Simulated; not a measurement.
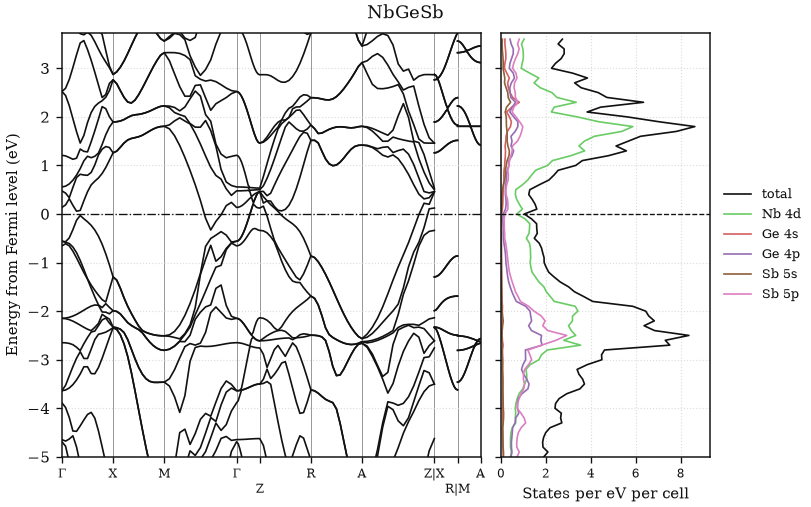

Band structure and density of states. Energies are counted from the Fermi level. The partial curves are projected on Löwdin-orthogonalised atomic shells.

System: NbGeSb, space group P4/nmm (No. 129), 6 atoms in the cell.

```cif
data_structure
_symmetry_space_group_name_H-M 'P4/nmm:1'
_symmetry_Int_Tables_number 129
_cell_length_a 3.7317
_cell_length_b 3.7317
_cell_length_c 8.2397
_cell_angle_alpha 90.000
_cell_angle_beta 90.000
_cell_angle_gamma 90.000
_cell_volume 114.74
loop_
_atom_site_label
_atom_site_type_symbol
_atom_site_symmetry_multiplicity
_atom_site_Wyckoff_symbol
_atom_site_fract_x
_atom_site_fract_y
_atom_site_fract_z
_atom_site_occupancy
Nb1 Nb 2 c 0.00000 0.50000 0.75461 1
Ge1 Ge 2 a 0.00000 0.00000 0.00000 1
Sb1 Sb 2 c 0.00000 0.50000 0.38694 1
```

Computed with an electronic-structure code: DFT r2SCAN, scalar-relativistic, plane waves, PAW, no spin polarisation, 10×10×6 k mesh, 500 eV cutoff, Gaussian smearing of 0.1 eV.

Question: Metal, semiconductor or insulator?

Answer: A metal: 3 bands cross the Fermi level along this path.

Question: What carries the states at the Fermi level?

Answer: By projected weight, the states within 0.3 eV of the Fermi level are Nb 4d (70 %) and Sb 5p (15 %).

The r2SCAN single point behind this (6 atoms in its input) took 3.3 min on one thread (processor not recorded). The program was a development build.
